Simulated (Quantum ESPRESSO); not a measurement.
# BAs (F-43m): functionals and potentials for phonons

Wanted: the same phonon run on BAs (F-43m) at several levels.

Method: DFT LDA, scalar-relativistic, plane waves, GBRV ultrasoft pseudopotentials, in Quantum ESPRESSO 7.5.

Experimental background.

For BAs, zinc blende (CVT-grown single crystal, 100 K), “Thermal expansion coefficients of high thermal conducting BAs and BP materials” (2019, arxiv:1906.04101) gives, by single-crystal XRD (Mo K-alpha): lattice constant a (cubic a at 100 K) 4.7741 ± 0.0015 Å.

For BAs, zinc blende (single crystal grown by chemical vapor transport, 300 K), “Basic Physical Properties of Cubic Boron Arsenide” (2019, arxiv:1911.11281) gives, by UV-visible absorption: band gap (indirect optical gap from absorption edge) 1.82 eV [room-temperature optical absorption edge, not a zero-temperature fundamental gap].

### 1. The structure

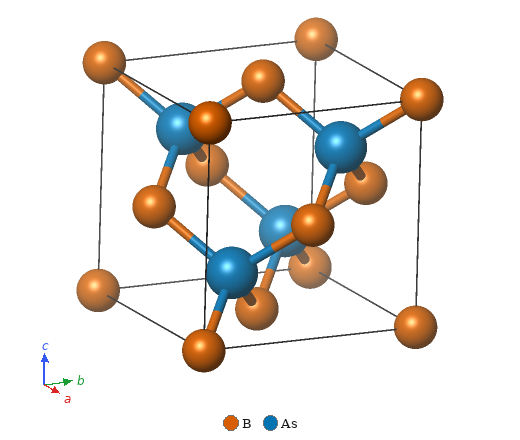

The starting structure, seen slightly off an axis (boron orange, arsenic blue). This picture shows the conventional cell, with its axes. Bonds to atoms that aren't drawn are left out. Some periodic images of atoms are drawn too.

### 2. A probe with smearing

Before anything dear is run, a loose run with smearing shows whether this is a metal and how far the cell is from rest.

probe.in reads:

```
&CONTROL
  calculation = 'scf'
  prefix      = 'x'
  outdir      = './tmp'
  pseudo_dir  = './pseudo'
  tprnfor     = .true.
  tstress     = .true.
  verbosity   = 'high'
/
&SYSTEM
  ibrav       = 0
  nat         = 2
  ntyp        = 2
  ecutwfc     = 40.0
  ecutrho     = 240.0
  occupations = 'smearing'
  smearing    = 'gaussian'
  degauss     = 0.01
/
&ELECTRONS
  conv_thr         = 1.0d-07
  mixing_beta      = 0.7
  electron_maxstep = 100
/
ATOMIC_SPECIES
 B      10.8100  B.upf
 As     74.9216  As.upf
CELL_PARAMETERS angstrom
     0.000000000    2.388500000    2.388500000
     2.388500000    0.000000000    2.388500000
     2.388500000    2.388500000    0.000000000
ATOMIC_POSITIONS crystal
 B      0.000000000   0.000000000   0.000000000
 As     0.250000000   0.250000000   0.250000000
K_POINTS automatic
 6 6 6 0 0 0
```

Started as:

```
$ OMP_NUM_THREADS=1 mpirun -n 4 pw.x -nk 4 -in probe.in > probe.out
```

The program printed:

```text
[banners, grids, parts of the stress and lines that vanish by symmetry left out]
Program PWSCF v.7.5
     Message from routine setup:
     using ibrav=0 with symmetry is DISCOURAGED, use correct ibrav instead
[...]
kinetic-energy cutoff     =      40.0000  Ry
     charge density cutoff     =     240.0000  Ry
     scf convergence threshold =      1.0E-07
[...]
Exchange-correlation= SLA  PZ   NOGX NOGC
                           (   1   1   0   0   0   0   0)
[...]
24 Sym. Ops. (no inversion) found
[...]
(     0          1          0      )
                  (     0          0          1      )
[...]
( -0.0000000  1.0000000  0.0000000 )
                  ( -0.0000000  0.0000000  1.0000000 )
[...]
(     1          0         -1      )
                  (     0          0         -1      )
[...]
(  0.0000000  1.0000000 -0.0000000 )
[...]
(     1         -1          0      )
                  (     0         -1          0      )
[...]
(  0.0000000 -0.0000000  1.0000000 )
                  (  0.0000000 -1.0000000  0.0000000 )
[...]
number of k points=    16  Gaussian smearing, width (Ry)=  0.0100
[...]
End of self-consistent calculation
[...]
the Fermi energy is     8.9632 ev
!    total energy              =     -46.19060100 Ry
[...]
convergence has been achieved in   6 iterations
[...]
atom    1 type  1   force =     0.00000000   -0.00000000   -0.00000000
     atom    2 type  2   force =    -0.00000000    0.00000000    0.00000000
[...]
Total force =     0.000000     Total SCF correction =     0.000000
[...]
total   stress  (Ry/bohr**3)                   (kbar)     P=      -25.50
[...]
XML data file, charge density, pseudopotentials, collected wavefunctions

   JOB DONE.
```

The job ended after 6.1 s (4 MPI ranks of Intel Xeon at 2.70GHz, shared host; 8.7 s of CPU time).

This step gave:

- volume per atom: 13.63 Å³
- pressure: -2.55 GPa
- gap on the k-mesh: 1.222 eV

A gap of 1.2 eV opens on this mesh, so the crystal is taken as an insulator; the start stands at -2.5 GPa.

### 3. Relaxation

The relaxation runs at a cutoff a fifth above that of the response, since stress converges more slowly with the basis than frequencies do. Forces and stress are brought to rest with tight thresholds.

relax.in reads:

```
&CONTROL
  calculation   = 'vc-relax'
  prefix        = 'x'
  outdir        = './tmp'
  pseudo_dir    = './pseudo'
  tprnfor       = .true.
  tstress       = .true.
  forc_conv_thr = 2.0d-05
  etot_conv_thr = 1.0d-07
  nstep         = 40
/
&SYSTEM
  ibrav       = 0
  nat         = 2
  ntyp        = 2
  ecutwfc     = 48
  ecutrho     = 288.0
  occupations = 'fixed'
  nbnd        = 6
/
&ELECTRONS
  conv_thr         = 1.0d-11
  mixing_beta      = 0.7
  electron_maxstep = 100
/
&IONS
/
&CELL
  press_conv_thr = 0.2
/
ATOMIC_SPECIES
 B      10.8100  B.upf
 As     74.9216  As.upf
CELL_PARAMETERS angstrom
     0.000000000    2.388500000    2.388500000
     2.388500000    0.000000000    2.388500000
     2.388500000    2.388500000    0.000000000
ATOMIC_POSITIONS crystal
 B      0.000000000   0.000000000   0.000000000
 As     0.250000000   0.250000000   0.250000000
K_POINTS automatic
 8 8 8 0 0 0
```

Started as:

```
$ OMP_NUM_THREADS=1 mpirun -n 4 pw.x -nk 4 -in relax.in > relax.out
```

The program printed:

```text
[banners, grids, parts of the stress and lines that vanish by symmetry left out]
[banner, memory and clock lines left out]
Program PWSCF v.7.5

[...]
kinetic-energy cutoff     =      48.0000  Ry
     charge density cutoff     =     288.0000  Ry
     scf convergence threshold =      1.0E-11
[...]
energy convergence thresh.=      1.0E-07
     force convergence thresh. =      2.0E-05
     press convergence thresh. =      2.0E-01
     Exchange-correlation= SLA  PZ   NOGX NOGC
                           (   1   1   0   0   0   0   0)
[...]
24 Sym. Ops. (no inversion) found
[...]
number of k points=    29
[...]
End of self-consistent calculation
[...]
highest occupied, lowest unoccupied level (ev):     8.3682    9.5031
!    total energy              =     -46.19199929 Ry
[...]
convergence has been achieved in  12 iterations
[...]
atom    1 type  1   force =     0.00000000    0.00000000    0.00000000
     atom    2 type  2   force =     0.00000000    0.00000000    0.00000000
     Total force =     0.000000     Total SCF correction =     0.000000
[...]
total   stress  (Ry/bohr**3)                   (kbar)     P=      -26.24
[...]
number of bfgs steps    =   0
[...]
CELL_PARAMETERS (angstrom)
[...]
ATOMIC_POSITIONS (crystal)
B                0.0000000000        0.0000000000        0.0000000000
As               0.2500000000        0.2500000000        0.2500000000
[...]
New effective cutoffs (rho, wfc):  289.37   48.42
[...]
End of self-consistent calculation
[...]
highest occupied, lowest unoccupied level (ev):     8.5496    9.6732
!    total energy              =     -46.19227911 Ry
[...]
convergence has been achieved in   8 iterations
[...]
atom    1 type  1   force =     0.00000000    0.00000000    0.00000000
     atom    2 type  2   force =    -0.00000000    0.00000000    0.00000000
     Total force =     0.000000     Total SCF correction =     0.000000
[...]
total   stress  (Ry/bohr**3)                   (kbar)     P=       -7.47
[...]
number of bfgs steps    =   1
[...]
CELL_PARAMETERS (angstrom)
[...]
ATOMIC_POSITIONS (crystal)
B                0.0000000000        0.0000000000        0.0000000000
As               0.2500000000        0.2500000000        0.2500000000
[...]
New effective cutoffs (rho, wfc):  290.39   48.59
[...]
End of self-consistent calculation
[...]
highest occupied, lowest unoccupied level (ev):     8.6216    9.7408
!    total energy              =     -46.19230275 Ry
[...]
convergence has been achieved in   9 iterations
[...]
atom    1 type  1   force =    -0.00000000    0.00000000   -0.00000000
     atom    2 type  2   force =     0.00000000   -0.00000000    0.00000000
     Total force =     0.000000     Total SCF correction =     0.000000
[...]
total   stress  (Ry/bohr**3)                   (kbar)     P=        0.22
[...]
number of bfgs steps    =   2
[...]
CELL_PARAMETERS (angstrom)
[...]
ATOMIC_POSITIONS (crystal)
B               -0.0000000000       -0.0000000000        0.0000000000
As               0.2500000000        0.2500000000        0.2500000000
[...]
New effective cutoffs (rho, wfc):  290.36   48.59
[...]
End of self-consistent calculation
[...]
highest occupied, lowest unoccupied level (ev):     8.6196    9.7388
!    total energy              =     -46.19230277 Ry
[...]
convergence has been achieved in   6 iterations
[...]
atom    1 type  1   force =    -0.00000000   -0.00000000    0.00000000
     atom    2 type  2   force =    -0.00000000   -0.00000000    0.00000000
     Total force =     0.000000     Total SCF correction =     0.000000
[...]
total   stress  (Ry/bohr**3)                   (kbar)     P=       -0.00
[...]
bfgs converged in   4 scf cycles and   3 bfgs steps
[...]
End of BFGS Geometry Optimization
     Final enthalpy           =     -46.1923027678 Ry
     File ./tmp/x.bfgs deleted, as requested
[...]
CELL_PARAMETERS (angstrom)
[...]
ATOMIC_POSITIONS (crystal)
B               -0.0000000000       -0.0000000000        0.0000000000
As               0.2500000000        0.2500000000        0.2500000000
[...]
Final scf calculation at the relaxed structure.
[...]
kinetic-energy cutoff     =      48.0000  Ry
     charge density cutoff     =     288.0000  Ry
     scf convergence threshold =      1.0E-13
[...]
press convergence thresh. =      2.0E-01
     Exchange-correlation= SLA  PZ   NOGX NOGC
                           (   1   1   0   0   0   0   0)
[...]
24 Sym. Ops. (no inversion) found
[...]
number of k points=    29
[...]
End of self-consistent calculation
[...]
highest occupied, lowest unoccupied level (ev):     8.6197    9.7389
!    total energy              =     -46.19228669 Ry
[...]
convergence has been achieved in  15 iterations
[...]
atom    1 type  1   force =    -0.00000000   -0.00000000   -0.00000000
     atom    2 type  2   force =     0.00000000    0.00000000   -0.00000000
     Total force =     0.000000     Total SCF correction =     0.000000
[...]
total   stress  (Ry/bohr**3)                   (kbar)     P=        0.08
[...]
XML data file, charge density, pseudopotentials, collected wavefunctions
```

The job ended after 11 s (4 MPI ranks; 42 s of CPU time).

Step by step:

| step | energy less that of the first step (eV) | largest force (eV/Å) | pressure (GPa) | volume (Å³) |
| --- | --- | --- | --- | --- |
| 1 | 0.0000 | 0.0000 | -2.62 | 27.25 |
| 2 | -0.0038 | 0.0000 | -0.75 | 26.89 |
| 3 | -0.0041 | 0.0000 | 0.02 | 26.75 |
| 4 | -0.0041 | 0.0000 | 0.00 | 26.75 |
| 5 | -0.0039 | 0.0000 | 0.01 | 26.75 |

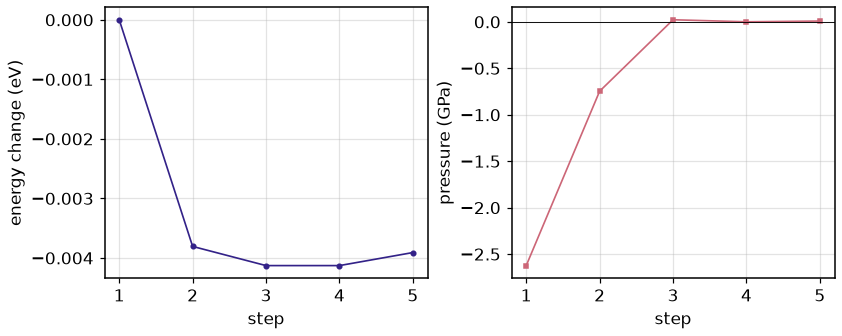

Energy and pressure along the relaxation.

| conventional cell, symmetrised | before | after | change |
| --- | --- | --- | --- |
| a (Å) | 4.777 | 4.748 | -0.6 % |
| b (Å) | 4.777 | 4.748 | -0.6 % |
| c (Å) | 4.777 | 4.748 | -0.6 % |
| volume (Å³/atom) | 13.63 | 13.38 | -1.8 % |

The relaxed structure:

```cif
data_structure
_symmetry_space_group_name_H-M 'P 1'
_symmetry_Int_Tables_number 1
_cell_length_a 3.3570
_cell_length_b 3.3570
_cell_length_c 3.3570
_cell_angle_alpha 60.000
_cell_angle_beta 60.000
_cell_angle_gamma 60.000
_cell_volume 26.75
loop_
_atom_site_label
_atom_site_type_symbol
_atom_site_fract_x
_atom_site_fract_y
_atom_site_fract_z
_atom_site_occupancy
B1 B 0.00000 0.00000 0.00000 1
As2 As 0.25000 0.25000 0.25000 1
```

The last row of the table of steps is pw.x's closing run on a basis chosen anew for the final cell, so its energy can jump.

Read from the output:

* volume per atom: 13.38 Å³
* pressure: 0.008 GPa
* gap on the k-mesh: 1.119 eV

The volume changes by -1.8 % from the cell with which this run began.

### 4. Ground state

Perturbation theory inherits every error of the wavefunctions, so the threshold is set near the limit of the arithmetic. With a gap, occupations are fixed, which also allows the response to an electric field.

scf.in reads:

```
&CONTROL
  calculation = 'scf'
  prefix      = 'x'
  outdir      = './tmp'
  pseudo_dir  = './pseudo'
  tprnfor     = .true.
  tstress     = .true.
/
&SYSTEM
  ibrav       = 0
  nat         = 2
  ntyp        = 2
  ecutwfc     = 40.0
  ecutrho     = 240.0
  occupations = 'fixed'
  nbnd        = 6
/
&ELECTRONS
  conv_thr         = 1.0d-12
  mixing_beta      = 0.7
  electron_maxstep = 100
/
ATOMIC_SPECIES
 B      10.8100  B.upf
 As     74.9216  As.upf
CELL_PARAMETERS angstrom
     0.000000000    2.373788357    2.373788357
     2.373788357    0.000000000    2.373788357
     2.373788357    2.373788357    0.000000000
ATOMIC_POSITIONS crystal
 B      0.000000000   0.000000000   0.000000000
 As     0.250000000   0.250000000   0.250000000
K_POINTS automatic
 8 8 8 0 0 0
```

Started as:

```
$ OMP_NUM_THREADS=1 mpirun -n 4 pw.x -nk 4 -in scf.in > scf.out
```

The program printed:

```text
[banners, grids, parts of the stress and lines that vanish by symmetry left out]
[banner, memory and clock lines left out]
Program PWSCF v.7.5

[...]
kinetic-energy cutoff     =      40.0000  Ry
     charge density cutoff     =     240.0000  Ry
     scf convergence threshold =      1.0E-12
[...]
Exchange-correlation= SLA  PZ   NOGX NOGC
                           (   1   1   0   0   0   0   0)
[...]
24 Sym. Ops. (no inversion) found
[...]
number of k points=    29
[...]
End of self-consistent calculation
[...]
highest occupied, lowest unoccupied level (ev):     8.6203    9.7394
!    total energy              =     -46.19212256 Ry
[...]
convergence has been achieved in  13 iterations
[...]
atom    1 type  1   force =     0.00000000    0.00000000    0.00000000
     atom    2 type  2   force =    -0.00000000   -0.00000000    0.00000000
     Total force =     0.000000     Total SCF correction =     0.000000
[...]
total   stress  (Ry/bohr**3)                   (kbar)     P=        0.42
[...]
XML data file, charge density, pseudopotentials, collected wavefunctions
```

Wall time 3.3 s (4 MPI ranks); 12 s of CPU time.

Numbers from this step:

| Property | Result |
| --- | --- |
| pressure | 0.042 GPa |

The cell stands at 0.042 GPa, close enough for phonons.

[end of part 1 of 4]

[Host names and launcher messages were left out of these logs when they were recorded.]

[Logs are printed without paths, hosts, clocks, repeated set-up lines and the standing remarks that a program may print on its own settings, such as how far it seeks lower states.]

[Hosts, paths, dates, database ids (printed as entryN), source tags and the programs' standing remarks are cut or masked in the printed files.]
